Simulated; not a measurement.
Run report: TiCo, single-point calculation

TiCo (Pm-3m, 2 atoms in the cell), computed with DFT, PBE, all-electron LAPW, scalar-relativistic, spin-polarised.

The structure derives from a Materials Project entry. It belongs to a series of runs on one base structure; here: free moments, LAPW. Figures and captions count atoms from 1; the log counts them from 0 in places.

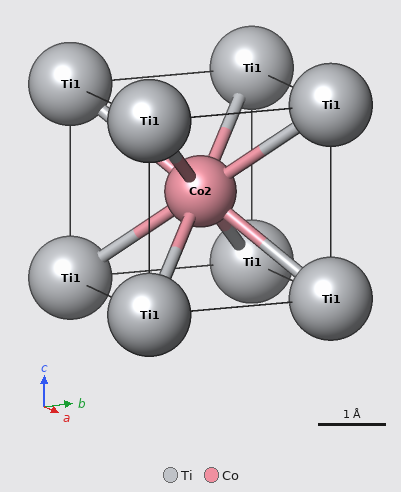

Figure 1. The input geometry (ball-and-stick view of the cell of the calculation, seen slightly off an axis; atoms are numbered from 1 in the order of the input). Near neighbours in the crystal (not all of them lie inside the picture): Ti has 8 Co at 2.59 Å; Co has 8 Ti at 2.59 Å.

Summary:

```tsv
quantity	value
outcome	converged
space group (tolerance 0.01 Å)	Pm-3m (221)
electrons in bands (core shells apart)	29
free energy	−61151.7248 eV
Fermi energy	17.075 eV
net moment of the cell	0.88 μB
integrated absolute moment	1.12 μB
pressure	−0.11 GPa
largest force (length of the vector)	under 0.001 eV/Å
hardware	1 thread of Arm Neoverse V1, 24 GiB of memory available, shared host
wall time	53 s
peak memory	0.52 GiB
```

Input file:
```yaml
crystal:
  lattice:
    - [2.98611099, 0.0, 0.0]
    - [0.0, 2.98611099, 0.0]
    - [0.0, 0.0, 2.98611099]
  atoms:
    - { symbol: Ti, position: [0.0, 0.0, 0.0], spin: -1.0 }
    - { symbol: Co, position: [0.5, 0.5, 0.5], spin: 2.0 }
magnetization:
  spin_polarized: true
kpoints:
  mp_grid: { grid: [13, 13, 13] }
scf:
  occupations: { method: fermi_dirac, width: 0.03 }
  lower_state_search: "off"
hamiltonian:
  xc: pbe
  pseudopotentials: { kind: all_electron, lapw: { basis_error: 0.001 } }
output:
  forces: true
  stress: true
  eigenvalues: false
  populations: true
```

Launch command:
```bash
dft run input.yaml --threads 1 --pin off --max-ram 3072MiB --backend cpu --events-out ev --progress --plain --runs-dir out
```

What the program printed:
```
settings of this run that can trade accuracy for cost: output.eigenvalues: false. Do not mix this run's numbers with those of runs without the same settings; the input reference describes each key
Ti: projections on atomic orbitals take those of the free atom 1s2 2s2 2p6 3s2 3p6 3d2 4s2, of charge +0.00 (hamiltonian.pseudopotentials.projection_atoms)
Co: projections on atomic orbitals take those of the free atom 1s2 2s2 2p6 3s2 3p6 3d7 4s2, of charge +0.00 (hamiltonian.pseudopotentials.projection_atoms)
LAPW: plane waves up to 8.563 Å⁻¹, error target 1.0e-3 eV per atom; small_component_spin mean_spin; Ti in spheres of 1.288 Å, 12 of its electrons in bands, Dirac shells []; Co in spheres of 1.298 Å, 17 of its electrons in bands, Dirac shells [] (how accurate: hamiltonian.pseudopotentials.lapw.basis_error, Limitations)
Engine: dft, aarch64-unknown-linux-gnu
Pseudopotentials: kind: all_electron
Pseudopotential: Ti, LAPW, valence charge 12, lapw/all_electron/scalar/gaussian/Ti, Koelling and Harmon's equation, gaussian nucleus
Pseudopotential: Co, LAPW, valence charge 17, lapw/all_electron/scalar/gaussian/Co, Koelling and Harmon's equation, gaussian nucleus
Functional definition: PBE
  parameter kappa = 0.804
  parameter beta = 0.06672455060314922
  exchange = pbe_x(kappa = kappa, mu = beta*pi^2/3)
  correlation = pbe_c(beta = beta)
Crystal: 2 atoms, lattice volume = 26.627 Å³
Basis set: ecut = 279.3723131751071 eV, 257 PW (Γ), exchange–correlation at level 2
Bands: 20, of which v1, the nominal top of the filled ones, is band 15 counted from 1 (14 counted from 0)
Symmetry: 48 space group operations
Space group: Pm-3m (ITA 221), of the structure as read, at distance tolerance 3.0e-5 Å
Magnetic group: BNS 221.92 (UNI 1594), of the structure as read, at distance tolerance 3.0e-5 Å
k-points: 84 of 2197
Non-local potential: Ti, projectors of the file, none
Non-local potential: Co, projectors of the file, none
Initial density: superposition of atomic densities (chi_scale 0.1, normalization cell)
Starting moments: Σ|m| = 3 μB on 2 of 2 sites
Initial wavefunctions: plane waves of lowest kinetic energy (no species holds an atomic orbital)
Functional: x = pbe(κ = 0.804, μ = 0.2195149727645171), c = pbe(β = 0.06672455060314922)
iter 1 solved again at ethr=1.16e-2 eV; its pass at ethr=1.00e-1 eV (dr2=3.38e0 eV) is discarded
SCF iter   1: F=—  HF=-61152.437663 eV  |F-HF|=—  |Δ(HF+E_count)|=         —  Δρ=7.90e-2 (↑1.49e-2 ↓7.90e-2)  dr2=3.38e0  dr2_m=3.42e-1  M=0.484 μB ∫|m|=1.199 μB  β_m=0.30  ethr=1.16e-2  ⟨swp⟩=2.0  Hψ=22891  notcnv=0
preconditioner: auto → none  [metal: Δε(μ)=0.002 eV  Ē_g=5.793 eV  σ=0.030 eV  W_gap=0.02  n_scr=6 (ndim 8)  ℏωp=25.9 eV  f_vac=0.000  D(μ)=2.28/eV (n_scr^D=26)  sad-step TF]
SCF iter   2: F=—  HF=-61154.746455 eV  |F-HF|=—  |Δ(HF+E_count)|=    2.31e0  Δρ=9.28e-2 (↑8.15e-2 ↓9.28e-2)  dr2=1.30e1  dr2_m=8.92e-3  M=0.938 μB ∫|m|=2.541 μB  β_m=1.00  ethr=1.16e-2  ⟨swp⟩=2.1  Hψ=10441  notcnv=0
SCF iter   3: F=—  HF=-61151.706958 eV  |F-HF|=—  |Δ(HF+E_count)|=    3.04e0  Δρ=4.44e-2 (↑8.53e-3 ↓4.44e-2)  dr2=7.95e-1  dr2_m=1.45e-1  M=0.637 μB ∫|m|=1.514 μB  β_m=0.30  ethr=1.16e-2  ⟨swp⟩=2.0  Hψ=10420  notcnv=0
iter 4 solved again at ethr=9.36e-5 eV; its pass at ethr=2.74e-3 eV (dr2=2.71e-2 eV) is discarded
SCF iter   4: F=—  HF=-61151.631773 eV  |F-HF|=—  |Δ(HF+E_count)|=   7.52e-2  Δρ=1.50e-2 (↑1.50e-2 ↓7.49e-3)  dr2=2.72e-2  dr2_m=2.96e-2  M=0.816 μB ∫|m|=1.763 μB  β_m=0.30  ethr=9.36e-5  ⟨swp⟩=2.0  Hψ=17264  notcnv=0
SCF iter   5: F=—  HF=-61151.664410 eV  |F-HF|=—  |Δ(HF+E_count)|=         —  Δρ=1.75e-2 (↑7.24e-3 ↓1.75e-2)  dr2=4.89e-2  dr2_m=3.72e-2  M=0.772 μB ∫|m|=1.550 μB  β_m=0.30  ethr=9.36e-5  ⟨swp⟩=2.1  Hψ=10438  notcnv=0
the basis was enlarged: its passes take 693.9 KiB over the memory plan, 2 of 2 planned eigensolver slots
SCF iter   6: F=—  HF=-61151.676243 eV  |F-HF|=—  |Δ(HF+E_count)|=   1.18e-2  Δρ=8.57e-3 (↑8.57e-3 ↓8.43e-3)  dr2=2.93e-5  dr2_m=1.76e-2  M=0.820 μB ∫|m|=1.552 μB  β_m=1.00  ethr=9.36e-5  ⟨swp⟩=2.0  Hψ=10266  notcnv=0
SCF iter   7: F=—  HF=-61151.714829 eV  |F-HF|=—  |Δ(HF+E_count)|=   3.86e-2  Δρ=4.49e-3 (↑3.52e-3 ↓4.49e-3)  dr2=4.31e-4  dr2_m=3.91e-3  M=0.843 μB ∫|m|=1.364 μB  β_m=0.30  ethr=1.01e-7  ⟨swp⟩=3.7  Hψ=12165  notcnv=0
SCF iter   8: F=—  HF=-61151.717374 eV  |F-HF|=—  |Δ(HF+E_count)|=   2.55e-3  Δρ=3.56e-3 (↑3.16e-3 ↓3.56e-3)  dr2=7.21e-5  dr2_m=2.75e-3  M=0.847 μB ∫|m|=1.337 μB  β_m=0.30  ethr=1.01e-7  ⟨swp⟩=3.0  Hψ=10360  notcnv=0
Mixer restart at iter 8: flushing history
spin-set hold released at iteration 8 (site moments contracting): the magnetisation degrees of freedom join the quasi-Newton model from the next iteration; the mixer history was flushed
SCF iter   9: F=—  HF=-61151.719353 eV  |F-HF|=—  |Δ(HF+E_count)|=   1.98e-3  Δρ=3.21e-3 (↑3.21e-3 ↓2.28e-3)  dr2=4.09e-4  dr2_m=1.84e-3  M=0.852 μB ∫|m|=1.318 μB  β_m=0.65  ethr=1.01e-7  ⟨swp⟩=2.7  Hψ=10157  notcnv=0
SCF iter  10: F=—  HF=-61151.866707 eV  |F-HF|=—  |Δ(HF+E_count)|=   1.47e-1  Δρ=2.48e-2 (↑1.16e-2 ↓2.48e-2)  dr2=5.76e-1  dr2_m=1.32e-2  M=0.714 μB ∫|m|=1.001 μB  β_m=0.11  ethr=1.01e-7  ⟨swp⟩=4.0  Hψ=13770  notcnv=0  recentre
SCF iter  11: F=—  HF=-61151.722209 eV  |F-HF|=—  |Δ(HF+E_count)|=   1.44e-1  Δρ=2.16e-3 (↑2.16e-3 ↓1.55e-3)  dr2=1.75e-4  dr2_m=8.36e-4  M=0.859 μB ∫|m|=1.259 μB  β_m=0.26  ethr=1.01e-7  ⟨swp⟩=4.0  Hψ=13773  notcnv=0
SCF iter  12: F=—  HF=-61151.724582 eV  |F-HF|=—  |Δ(HF+E_count)|=   2.37e-3  Δρ=2.41e-4 (↑2.41e-4 ↓2.16e-4)  dr2=1.00e-6  dr2_m=1.24e-5  M=0.875 μB ∫|m|=1.141 μB  β_m=0.52  ethr=1.01e-7  ⟨swp⟩=3.2  Hψ=10862  notcnv=0
SCF iter  13: F=—  HF=-61151.724686 eV  |F-HF|=—  |Δ(HF+E_count)|=   1.04e-4  Δρ=1.56e-4 (↑1.47e-4 ↓1.56e-4)  dr2=1.52e-6  dr2_m=5.27e-6  M=0.877 μB ∫|m|=1.135 μB  β_m=0.76  ethr=3.45e-9  ⟨swp⟩=3.0  Hψ=11161  notcnv=0
SCF iter  14: F=—  HF=-61151.724777 eV  |F-HF|=—  |Δ(HF+E_count)|=   9.14e-5  Δρ=7.90e-5 (↑5.33e-5 ↓7.90e-5)  dr2=4.74e-6  dr2_m=4.61e-7  M=0.880 μB ∫|m|=1.121 μB  β_m=0.64  ethr=3.45e-9  ⟨swp⟩=3.8  Hψ=11654  notcnv=0
SCF iter  15: F=—  HF=-61151.724777 eV  |F-HF|=—  |Δ(HF+E_count)|=   4.44e-7  Δρ=6.24e-5 (↑3.46e-5 ↓6.24e-5)  dr2=2.07e-6  dr2_m=3.08e-7  M=0.881 μB ∫|m|=1.120 μB  β_m=0.82  ethr=3.45e-9  ⟨swp⟩=3.0  Hψ=10143  notcnv=0
SCF iter  16: F=—  HF=-61151.724777 eV  |F-HF|=—  |Δ(HF+E_count)|=   1.35e-7  Δρ=1.10e-5 (↑9.09e-6 ↓1.10e-5)  dr2=5.26e-8  dr2_m=1.79e-8  M=0.881 μB ∫|m|=1.119 μB  β_m=0.91  ethr=3.45e-9  ⟨swp⟩=2.4  Hψ=9610  notcnv=0
SCF iter  17: F=—  HF=-61151.724777 eV  |F-HF|=—  |Δ(HF+E_count)|=   2.01e-8  Δρ=5.32e-6 (↑5.32e-6 ↓3.02e-6)  dr2=2.54e-8  dr2_m=1.19e-9  M=0.881 μB ∫|m|=1.119 μB  β_m=0.91  ethr=1.81e-10  ⟨swp⟩=2.1  Hψ=9557  notcnv=0
SCF iter  18: F=-61151.724777 eV  HF=-61151.724777 eV  |F-HF|=8.08e-8  |Δ(HF+E_count)|=   7.68e-9  Δρ=4.48e-6 (↑2.39e-6 ↓4.48e-6)  dr2=2.02e-8  dr2_m=3.84e-10  M=0.881 μB ∫|m|=1.119 μB  ethr=8.75e-11  ⟨swp⟩=2.2  Hψ=9563  notcnv=0
SCF 1 converged in 18 iterations: F = -61151.724777 eV  dr2 = 2.02e-8
```

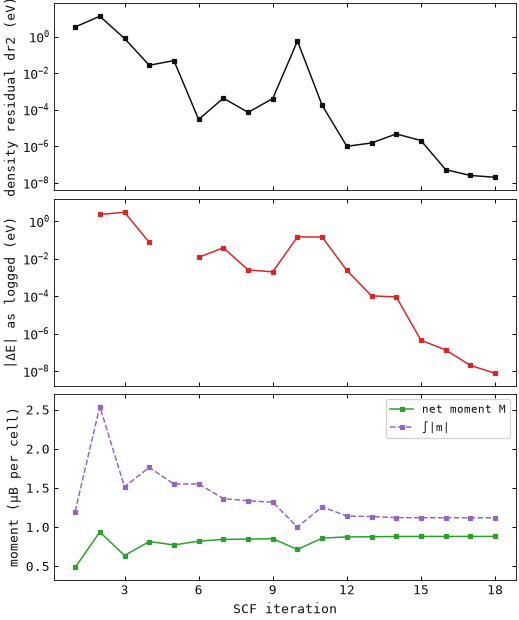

Figure 2. Convergence of the self-consistent field: density residual dr2, size of the energy change and magnetic moment against the SCF iteration. The residual falls unevenly and jumps up by a factor of two or more 5 times on the way down. The net moment goes from 0.5 to 0.9 μB per cell.

```
SCF converged after 18 iterations
Magnetization: 0.8807 μB (14.9403 up, 14.0597 down)
Absolute magnetization: 1.1194 μB (∫|ρ↑−ρ↓|)
Spin contamination: 0.0783 ħ² per cell (⟨S²⟩ above its minimum at these occupations)
Per-site moments (μB) at R_I (Å): [(-0.05145021557088114, 1.2882478268664723), (0.9939686791068976, 1.29780011045831)]
Free energy (F): -61151.724777 eV
Harris-Foulkes:  -61151.724777 eV  (|F-HF|=8.08e-8)
Internal energy: -61151.720842 eV  (E = F + TS)
E sigma→0 (E₀):  -61151.722809 eV
Entropy (-TS):   -0.003935 eV (-1.967 meV/atom)
Fermi energy:    17.074618 eV
--- Per-component energies (eV) ---
  E_band       = -392.733331
  E_kinetic    = 61940.003160
  E_xc         = -2772.881918
  E_electrostatic = -120318.842084  (all electrons and nuclei)
  E_smearing   = -0.003935  (= −TS)
  E_closure    = 0.000000  (closes the sum)
  E_atoms      = -61135.910313  (free atoms, spherical and without spin; not in F)
  Σ components = -61151.724777   (vs F -61151.724777, Δ=0.00e0)
  Basis errors (estimates in eV, not in F): energy 2.1e-4 per atom: plane waves 1.7e-4 (8.8e-5 summed), levels above the bands 1.7e-48, relativity 4.5e-9, radial functions 4.5e-5, core shells 7.1e-7; eigenvalues (radial functions only) 1.7e-6; not estimated: angular momenta, meshes, grids; target (lapw.basis_error) 1.0e-3; muffin-tin radii Ti 1.288 Å, Co 1.298 Å
--- Forces (eV/Å), atoms counted from 1 ---
  atom   1  Ti    -0.00000000    -0.00000000     0.00000000
  atom   2  Co     0.00000000     0.00000000    -0.00000000
  max |Σ_I F_I| component: 2.84e-30 eV/Å
--- Stress (GPa, compression-positive) ---
       -0.108392       0.000000       0.000000
        0.000000      -0.108392       0.000000
        0.000000       0.000000      -0.108392
  P = ⅓ Tr σ = -0.1084 GPa (-1.084 kbar)
--- Löwdin populations: 2 sites ---
  site symbol       q [e]    m [muB]
     0     Ti     21.8810    -0.0601
     1     Co     26.7782     0.9856
  spilling = 0.006954 (of n_electrons = 49.000000)
settings of this run that can trade accuracy for cost: output.eigenvalues: false. Do not mix this run's numbers with those of runs without the same settings; the input reference describes each key
```

File populations.tsv:
```
# site	symbol	l	j	q_up	q_dn
# orbitals = lowdin
# n_electrons = 49.000000
# spilling = 0.006954
# projection_atom_Ti: 1s2 2s2 2p6 3s2 3p6 3d2 4s2
# projection_atom_Co: 1s2 2s2 2p6 3s2 3p6 3d7 4s2
0	Ti	0_1S	-	0.999990	0.999990
0	Ti	0_2S	-	0.999415	0.999409
0	Ti	0_3S	-	0.984028	0.983851
0	Ti	0_4S	-	0.461748	0.464545
0	Ti	1_2P	-	2.999993	2.999993
0	Ti	1_3P	-	2.996843	2.997063
0	Ti	2_3D	-	1.468458	1.525717
1	Co	0_1S	-	0.999990	0.999990
1	Co	0_2S	-	0.999484	0.999493
1	Co	0_3S	-	0.987783	0.988084
1	Co	0_4S	-	0.482103	0.455624
1	Co	1_2P	-	2.999995	2.999994
1	Co	1_3P	-	2.997803	2.997691
1	Co	2_3D	-	4.414732	3.455423
```

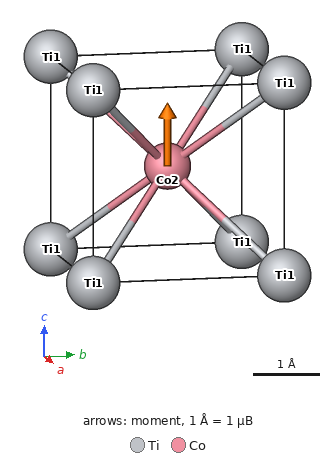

Figure 3. Magnetic moments of the sites as orange arrows (ball-and-stick view of the cell of the calculation, seen slightly off an axis; atoms are numbered from 1 in the order of the input); small moments hardly show. The run is collinear, so the axis drawn is arbitrary. Site moments: Co2 (0.99 μB); Ti1 (−0.05 μB). They are counted near the atoms and needn't add up to the moment of the cell.
